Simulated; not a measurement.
# Cu3Pd: the spin part of the Knight shift

Aim: the contact shift that conduction electrons give to the nuclei of Cu3Pd, and how far it is converged.

Calculated with an electronic-structure code; DFT, PBE, plane-wave PAW, default files (PAW set soft_2), collinear spin, scalar-relativistic.

## Step 1: The starting structure

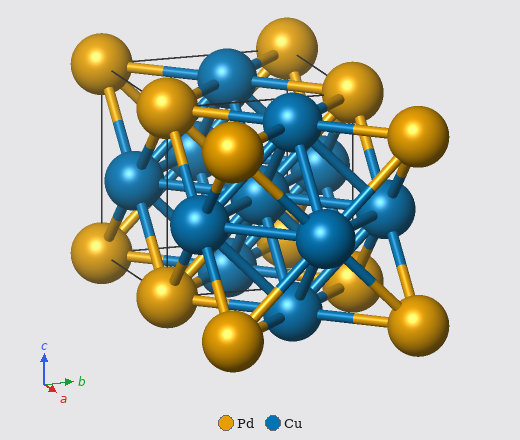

The starting structure, seen slightly off an axis (palladium orange, copper blue). 2×1×1 cells are drawn. Some periodic images of atoms are drawn too.

The cell is an entry of the Crystallography Open Database; it need not be the form that is stable at ambient conditions.

## Step 2: The crystal in a Zeeman field

A field acting on the spins alone polarises the electrons at the Fermi level, and through exchange the cores. The spin density that this leaves at a nucleus gives the contact field (2μ₀/3) μB ρ_s, and its ratio to B is the isotropic contact shift K; the spin-dipolar anisotropy is not included. The field, 300 T, is far above laboratory fields so that the moment stands clear of numerical noise; it splits the spins by 35 meV, against a smearing of 100 meV. The net moment comes from states near the Fermi level, so the mesh must be dense.

File input.yaml:

```yaml
crystal:
  lattice:
    - [3.697, 0.0, 0.0]
    - [0.0, 3.697, 0.0]
    - [0.0, 0.0, 3.659]
  atoms:
    - { symbol: Pd, position: [0.0, 0.0, 0.0] }
    - { symbol: Cu, position: [0.5, 0.5, 0.0] }
    - { symbol: Cu, position: [0.5, 0.0, 0.5] }
    - { symbol: Cu, position: [0.0, 0.5, 0.5] }
kpoints:
  mp_grid: { grid: [12, 12, 12] }
scf:
  lower_state_search: "off"
  occupations: { method: fermi_dirac, width: 0.1 }
  convergence: { dr2_threshold: 1.0e-10 }
hamiltonian:
  xc: pbe
output:
  efg:
    contact_densities: true
    quadrupole_moments_barn: { Pd: 0.66, Cu: -0.22 }
  forces: false
  dos: { de: 0.02 }
  write_density: true
  write_potential: true
  elf: true
  volumetric_format: npy
magnetization:
  spin_polarized: true
  magnetic_field: 300
```

Command:

```console
$ dft run input.yaml --threads 4 --pin off --max-ram 8192MiB --backend cpu --events-out ev --progress --plain --runs-dir out
```

Numbers of over 12 decimals in the logs are rounded to 6 here.

What it wrote:

```text
[a pick of lines, long numbers rounded; other set-up, energy and force rows are left out]
Functional definition: PBE
Basis set: ecut = 420 eV, 981 PW (Γ)
Symmetry: 16 space group operations
k-points: 196 of 1728
SCF iter   1: F=—  HF=-26854.896946 eV  |F-HF|=—  |Δ(HF+E_count)|=         —  Δρ=1.23e-1 (↑1.20e-1 ↓1.23e-1)  dr2=4.19e1  dr2_m=7.74e-4  M=0.050 μB ∫|m|=0.050 μB  β_m=1.00  ethr=3.10e-3  ⟨swp⟩=5.6  Hψ=58349  notcnv=0  defer=159
preconditioner: auto → Kerker (q_TF=auto, 2.919 Å⁻¹)  [metal: Δε(μ)=0.000 eV  Ē_g=9.486 eV  σ=0.100 eV  W_gap=0.00  n_scr=18 (ndim 8)  ℏωp=34.4 eV  f_vac=0.000  D(μ)=2.86/eV (n_scr^D=26)]
SCF iter   2: F=—  HF=-26849.580566 eV  |F-HF|=—  |Δ(HF+E_count)|=    5.32e0  Δρ=5.00e-2 (↑4.98e-2 ↓5.00e-2)  dr2=4.62e0  dr2_m=2.04e-4  M=0.045 μB ∫|m|=0.045 μB  β_m=0.30  ethr=3.10e-3  ⟨swp⟩=2.9  Hψ=37742  notcnv=0  defer=491
SCF iter   3: F=—  HF=-26846.850858 eV  |F-HF|=—  |Δ(HF+E_count)|=    2.73e0  Δρ=7.72e-2 (↑4.07e-2 ↓7.72e-2)  dr2=1.38e0  dr2_m=1.37e0  M=2.483 μB ∫|m|=2.483 μB  ethr=3.10e-3  ⟨swp⟩=2.0  Hψ=28971  notcnv=0  defer=572
SCF iter   4: F=—  HF=-26848.684523 eV  |F-HF|=—  |Δ(HF+E_count)|=         —  Δρ=5.64e-2 (↑5.64e-2 ↓4.17e-2)  dr2=5.62e-1  dr2_m=9.80e-1  M=0.368 μB ∫|m|=0.368 μB  β_m=0.30  ethr=1.84e-3  ⟨swp⟩=1.1  Hψ=17181  notcnv=0  defer=572
SCF iter   5: F=—  HF=-26848.722619 eV  |F-HF|=—  |Δ(HF+E_count)|=   3.81e-2  Δρ=4.56e-2 (↑4.56e-2 ↓2.95e-2)  dr2=4.08e-1  dr2_m=5.46e-1  M=0.271 μB ∫|m|=0.271 μB  β_m=0.30  ethr=7.49e-4  ⟨swp⟩=2.0  Hψ=19187  notcnv=0  defer=572
SCF iter   6: F=—  HF=-26848.722293 eV  |F-HF|=—  |Δ(HF+E_count)|=   3.26e-4  Δρ=2.95e-2 (↑2.95e-2 ↓2.51e-2)  dr2=1.13e-1  dr2_m=3.11e-1  M=0.199 μB ∫|m|=0.199 μB  β_m=0.30  ethr=5.44e-4  ⟨swp⟩=1.3  Hψ=17831  notcnv=0  defer=572
SCF iter   7: F=—  HF=-26848.715860 eV  |F-HF|=—  |Δ(HF+E_count)|=   6.43e-3  Δρ=2.18e-2 (↑1.78e-2 ↓2.18e-2)  dr2=9.57e-3  dr2_m=1.76e-1  M=0.147 μB ∫|m|=0.147 μB  β_m=0.30  ethr=1.51e-4  ⟨swp⟩=2.0  Hψ=31978  notcnv=0  defer=586
SCF iter   8: F=—  HF=-26848.749305 eV  |F-HF|=—  |Δ(HF+E_count)|=   3.34e-2  Δρ=1.76e-2 (↑1.22e-2 ↓1.76e-2)  dr2=1.62e-2  dr2_m=9.80e-2  M=0.114 μB ∫|m|=0.114 μB  β_m=0.30  ethr=1.28e-5  ⟨swp⟩=2.1  Hψ=27261  notcnv=0  defer=586
SCF iter   9: F=—  HF=-26848.759659 eV  |F-HF|=—  |Δ(HF+E_count)|=   1.04e-2  Δρ=1.26e-2 (↑9.27e-3 ↓1.26e-2)  dr2=6.09e-3  dr2_m=5.39e-2  M=0.091 μB ∫|m|=0.091 μB  β_m=0.65  ethr=1.28e-5  ⟨swp⟩=1.0  Hψ=17337  notcnv=0  defer=586
SCF iter  10: F=—  HF=-26848.773800 eV  |F-HF|=—  |Δ(HF+E_count)|=   1.41e-2  Δρ=3.92e-3 (↑3.15e-3 ↓3.92e-3)  dr2=1.77e-2  dr2_m=1.19e-4  M=0.029 μB ∫|m|=0.029 μB  β_m=0.47  ethr=8.12e-6  ⟨swp⟩=2.0  Hψ=28992  notcnv=0  defer=586
[...]
SCF iter  13: F=—  HF=-26848.770283 eV  |F-HF|=—  |Δ(HF+E_count)|=   2.39e-4  Δρ=7.90e-4 (↑7.16e-4 ↓7.90e-4)  dr2=7.21e-4  dr2_m=8.33e-7  M=0.027 μB ∫|m|=0.027 μB  β_m=0.30  ethr=8.17e-8  ⟨swp⟩=2.0  Hψ=31864  notcnv=0  defer=374  recentre
SCF iter  14: F=—  HF=-26848.770154 eV  |F-HF|=—  |Δ(HF+E_count)|=   1.29e-4  Δρ=2.51e-4 (↑9.03e-5 ↓2.51e-4)  dr2=2.70e-5  dr2_m=7.79e-6  M=0.027 μB ∫|m|=0.027 μB  β_m=0.56  ethr=8.17e-8  ⟨swp⟩=2.0  Hψ=31847  notcnv=0  defer=374
SCF iter  15: F=—  HF=-26848.770151 eV  |F-HF|=—  |Δ(HF+E_count)|=   3.02e-6  Δρ=1.06e-4 (↑1.06e-4 ↓9.82e-5)  dr2=1.40e-5  dr2_m=2.77e-8  M=0.028 μB ∫|m|=0.028 μB  β_m=0.46  ethr=3.59e-8  ⟨swp⟩=2.0  Hψ=25421  notcnv=0  defer=374
SCF iter  16: F=—  HF=-26848.770153 eV  |F-HF|=—  |Δ(HF+E_count)|=   1.66e-6  Δρ=3.88e-5 (↑3.88e-5 ↓2.86e-5)  dr2=2.56e-6  dr2_m=4.94e-8  M=0.028 μB ∫|m|=0.028 μB  β_m=0.73  ethr=1.86e-8  ⟨swp⟩=2.0  Hψ=22118  notcnv=0  defer=374
SCF iter  17: F=—  HF=-26848.770151 eV  |F-HF|=—  |Δ(HF+E_count)|=   1.23e-6  Δρ=1.73e-5 (↑1.70e-5 ↓1.73e-5)  dr2=7.50e-7  dr2_m=4.68e-10  M=0.028 μB ∫|m|=0.028 μB  β_m=0.86  ethr=3.41e-9  ⟨swp⟩=2.0  Hψ=24737  notcnv=0  defer=374
SCF iter  18: F=—  HF=-26848.770151 eV  |F-HF|=—  |Δ(HF+E_count)|=   1.67e-7  Δρ=5.87e-6 (↑5.87e-6 ↓3.66e-6)  dr2=3.96e-8  dr2_m=1.81e-9  M=0.028 μB ∫|m|=0.028 μB  β_m=0.93  ethr=1.00e-9  ⟨swp⟩=2.4  Hψ=24317  notcnv=0  defer=374
SCF iter  19: F=—  HF=-26848.770151 eV  |F-HF|=—  |Δ(HF+E_count)|=   1.72e-9  Δρ=2.32e-6 (↑2.32e-6 ↓2.28e-6)  dr2=9.52e-9  dr2_m=2.41e-11  M=0.028 μB ∫|m|=0.028 μB  β_m=0.74  ethr=5.28e-11  ⟨swp⟩=2.0  Hψ=25464  notcnv=0  defer=374
SCF iter  20: F=—  HF=-26848.770151 eV  |F-HF|=—  |Δ(HF+E_count)|=   2.17e-9  Δρ=3.67e-7 (↑2.51e-7 ↓3.67e-7)  dr2=1.14e-10  dr2_m=1.38e-11  M=0.028 μB ∫|m|=0.028 μB  β_m=0.87  ethr=1.27e-11  ⟨swp⟩=2.0  Hψ=26607  notcnv=0  defer=374
SCF iter  21: F=—  HF=-26848.770151 eV  |F-HF|=—  |Δ(HF+E_count)|=  3.64e-11  Δρ=3.73e-7 (↑3.73e-7 ↓3.11e-7)  dr2=1.58e-10  dr2_m=1.34e-12  M=0.028 μB ∫|m|=0.028 μB  β_m=0.87  ethr=1.00e-12  ⟨swp⟩=6.5  Hψ=47719  notcnv=0
SCF iter  22: F=-26848.770151 eV  HF=-26848.770151 eV  |F-HF|=8.73e-11  |Δ(HF+E_count)|=  1.46e-11  Δρ=2.21e-7 (↑1.96e-7 ↓2.21e-7)  dr2=6.41e-11  dr2_m=3.50e-13  M=0.028 μB ∫|m|=0.028 μB  ethr=1.00e-12  ⟨swp⟩=1.8  Hψ=44815  notcnv=0
SCF converged after 22 iterations
Magnetization: 0.0277 μB (37.5138 up, 37.4862 down)
Absolute magnetization: 0.0277 μB (∫|ρ↑−ρ↓|, with the PAW one-centre terms)
Per-site moments (μB) at R_I (Å): [(0.00498797, 1.072819), (0.00565641, 1.072819), (0.00579227, 1.072819), (0.00579227, 1.072819)]
Free energy (F): -26848.770151 eV
Fermi energy:    17.600583 eV
--- PAW observables at the nuclei: V_zz in 10²¹ V/m², potentials from the cell's mean, atoms counted from 1 ---
  atom   1  Pd V_zz =    -0.041785   η = 0.0000   by run symmetry: allowed   C_q = -0.6668 MHz
            electrostatic potential = -7252.133913 V   contact ρ = 865659.580975 e/Å³   contact ρ_s (e/Å³): all electrons +0.056113, valence +0.065120
  atom   2  Cu V_zz =    +2.559077   η = 0.0000   by run symmetry: allowed   C_q = -13.6132 MHz
            electrostatic potential = -3763.584458 V   contact ρ = 147560.398855 e/Å³   contact ρ_s (e/Å³): all electrons +0.078444, valence +0.090224
  atom   3  Cu V_zz =    +2.615798   η = 0.0188   by run symmetry: allowed   C_q = -13.9149 MHz
            electrostatic potential = -3763.600773 V   contact ρ = 147560.546225 e/Å³   contact ρ_s (e/Å³): all electrons +0.078362, valence +0.090528
  atom   4  Cu V_zz =    +2.615798   η = 0.0188   by run symmetry: allowed   C_q = -13.9149 MHz
            electrostatic potential = -3763.600773 V   contact ρ = 147560.546225 e/Å³   contact ρ_s (e/Å³): all electrons +0.078362, valence +0.090528
--- Band table (eV; the first three rows and the last of 392) ---
  k-point 0 ↑: bands = ["-94.5913", "-94.5772", "-94.5727", "-66.6322", "-52.0052", "-51.9967", "-51.9967", "-51.9440", "-51.9440", "-51.9372", "-51.9307", "-51.9298", "-51.9298", "-32.3699", "-32.3699", "-32.3684", "8.9172", "12.4233", "12.4285", "13.1687", "13.1741", "13.1741", "13.2908", "14.8890", "14.8890", "14.9451", "15.7793", "15.8268", "16.2868", "16.4002", "16.4179", "16.4179", "16.7450", "16.7544", "17.1466", "17.1942", "17.1942", "19.5871", "19.5871", "19.8009", "25.8140", "25.8397", "26.0900", "29.6547", "29.6547"]
  k-point 1 ↑: bands = ["-94.5912", "-94.5773", "-94.5727", "-66.6322", "-52.0045", "-51.9961", "-51.9961", "-51.9444", "-51.9444", "-51.9372", "-51.9315", "-51.9299", "-51.9299", "-32.3699", "-32.3699", "-32.3690", "9.0033", "12.4648", "12.4654", "13.1941", "13.2024", "13.2024", "13.3163", "14.9110", "14.9110", "14.9160", "15.7884", "15.8029", "16.2651", "16.3261", "16.3261", "16.4002", "16.7102", "16.7180", "17.0288", "17.0288", "17.1448", "19.3461", "19.8724", "19.8724", "25.8258", "25.8279", "26.6951", "29.5617", "29.6041"]
  k-point 2 ↑: bands = ["-94.5908", "-94.5777", "-94.5727", "-66.6321", "-52.0024", "-51.9945", "-51.9945", "-51.9457", "-51.9457", "-51.9373", "-51.9337", "-51.9302", "-51.9302", "-32.3706", "-32.3700", "-32.3700", "9.2587", "12.5569", "12.5834", "13.2683", "13.2875", "13.2875", "13.3922", "14.8316", "14.9765", "14.9765", "15.7339", "15.8141", "16.0423", "16.0423", "16.1972", "16.4004", "16.5756", "16.6456", "16.7206", "16.7206", "17.1400", "18.3459", "20.5562", "20.5562", "25.7850", "25.8680", "28.1578", "29.0875", "29.1875"]
  k-point 195 ↓: bands = ["-94.5490", "-94.5357", "-94.5357", "-66.5933", "-51.9919", "-51.9331", "-51.9331", "-51.9232", "-51.9209", "-51.9147", "-51.8814", "-51.8814", "-51.8759", "-32.3369", "-32.3369", "-32.3364", "12.3247", "12.3247", "12.3296", "13.3555", "14.6871", "14.7606", "14.8774", "14.8774", "14.9214", "14.9607", "15.0056", "15.0056", "16.3245", "16.3245", "16.3373", "16.7362", "16.7421", "16.7421", "16.7824", "16.8558", "16.8966", "17.4609", "17.4609", "17.4782", "22.5027", "22.5471", "22.5471", "23.2468", "37.1362"]
```

Elapsed: 26 s, on 4 threads of Arm Neoverse V2, shared host; peak memory 0.84 GiB.

The moment is 0.0277 μB a cell, a spin susceptibility of 12.9 × 10⁻⁶ emu per mole of atoms. With 7.769 T for 1 e/Å³:

| site | nucleus | contact shift (ppm) | from valence states | rest (mostly cores) |
| --- | --- | --- | --- | --- |
| Pd | 105Pd | 1450 | 1690 | -233 |
| Cu(1) | 63Cu | 2030 | 2340 | -305 |
| Cu(2) | 63Cu | 2030 | 2340 | -315 |

The split depends on the files: semicore shells that they treat as valence count in the first part.

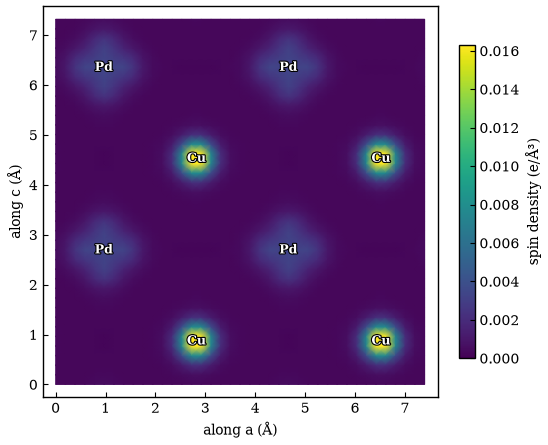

Spin density in the ac plane at fractional y = 0.000, with atoms of Pd and Cu within 0.2 Å of it. The map starts off the cell's origin, so that atoms lie inside it.

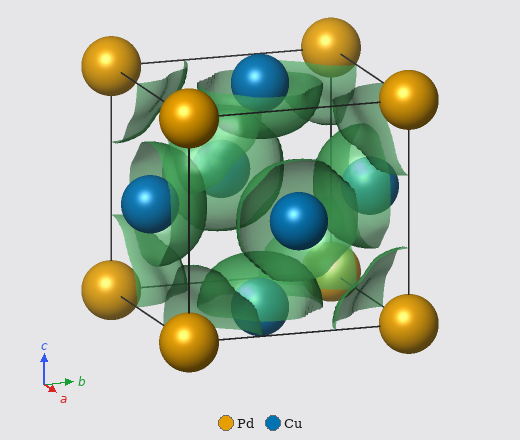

Surface of spin density = 3.0e-4 e/Å³, which holds about 70 % of the integral of its size.

## Step 3: Is the response linear?

The shift is a ratio that holds only while the moment grows in step with the field, so the field is doubled.

input.yaml: that of step 2 with these lines changed.

```diff
@@ -23,9 +23,4 @@
   forces: false
-  dos: { de: 0.02 }
-  write_density: true
-  write_potential: true
-  elf: true
-  volumetric_format: npy
 magnetization:
   spin_polarized: true
-  magnetic_field: 300
+  magnetic_field: 600
```

What it wrote:

```text
[a pick of lines, long numbers rounded; other set-up, energy and force rows are left out]
[...]
Basis set: ecut = 420 eV, 981 PW (Γ)
[... 1 set-up line as in the run before ...]
k-points: 196 of 1728
[...]
SCF converged after 21 iterations
Magnetization: 0.0553 μB (37.5277 up, 37.4723 down)
Absolute magnetization: 0.0553 μB (∫|ρ↑−ρ↓|, with the PAW one-centre terms)
Per-site moments (μB) at R_I (Å): [(0.00999452, 1.072819), (0.011311, 1.072819), (0.011582, 1.072819), (0.011582, 1.072819)]
Free energy (F): -26848.770872 eV
Fermi energy:    17.600929 eV
[...]
atom   1  Pd V_zz =    -0.041938   η = 0.0000   by run symmetry: allowed   C_q = -0.6693 MHz
[...]
atom   2  Cu V_zz =    +2.557551   η = 0.0000   by run symmetry: allowed   C_q = -13.6051 MHz
[...]
atom   3  Cu V_zz =    +2.614269   η = 0.0187   by run symmetry: allowed   C_q = -13.9068 MHz
[...]
atom   4  Cu V_zz =    +2.614269   η = 0.0187   by run symmetry: allowed   C_q = -13.9068 MHz
[...]
```

Wall time 22 s (4 threads); peak memory 0.83 GiB.

The moment goes from 0.0277 to 0.0553 μB, a factor of 2.00, and the shift of Pd from 1450 to 1450 ppm. The response is linear on all sites, to 3 % of the larger of shift and valence part or 3 ppm; the largest move is -2 ppm, on Cu(2).

## Step 4: Other settings

Each row names what differs in the settings from the first run, the PAW files staying the same unless named (PBE, default files (PAW set soft_2), mesh 12×12×12, fermi dirac smearing of 0.1 eV, cutoff 420 eV, 300 T). Shifts in ppm; times on 4 threads of Arm Neoverse V2, shared host.

| run | time | χ_s (10⁻⁶ emu/mol) | Pd | Cu(1) | Cu(2) |
| --- | --- | --- | --- | --- | --- |
| first run | 26 s | 12.9 | 1450 | 2030 | 2030 |
| fermi dirac 0.025 eV | 22 s | 13.4 | 1350 | 2380 | 2420 |
| PBEsol | 24 s | 13.0 | 1430 | 2010 | 2010 |
| fermi dirac 0.15 eV | 23 s | 13.3 | 1360 | 1880 | 1860 |

## Step 5: Summary of results

| Property | Result |
| --- | --- |
| 105Pd contact shift | 1450 ppm |
| 63Cu contact shift, Cu(1) | 2030 ppm |
| 63Cu contact shift, Cu(2) | 2030 ppm |
| spin susceptibility | 12.9 × 10⁻⁶ emu per mole of atoms |

The spin part of the Knight shift is 1450 ppm on Pd, 2030 ppm on Cu(1) and 2030 ppm on Cu(2) in the first run. For its size, with shifts under 60 ppm counted as 60, Cu(2) moves most with the settings. Widening the smearing to 0.15 eV changes the shift of Cu(2) by -8 %. No row of the table has a finer mesh on this cell, so the value may still hold a sampling error. Narrowing the smearing to 0.025 eV on the same mesh changes the shift of Cu(2) by +19 %; a narrower smearing also needs a finer mesh, so this mixes a real change with noise. Another functional changes the shift of Cu(2) by -1.2 % (PBEsol). Over the rows of this table on the first cell the shift spans 1350 to 1450 ppm on Pd, 1880 to 2380 ppm on Cu(1) and 1860 to 2420 ppm on Cu(2). 1 further run of this session (failed, refused or on trial settings) is not shown. The orbital shift is left out; on d- and f-block metals such as Pd and Cu it can be large.

[Logs are printed without paths, hosts, clocks, repeated set-up lines and the standing remarks that a program may print on its own settings, such as how far it seeks lower states.]

[Hosts, paths, dates, database ids (printed as entryN), source tags and the programs' standing remarks are cut or masked in the printed files.]
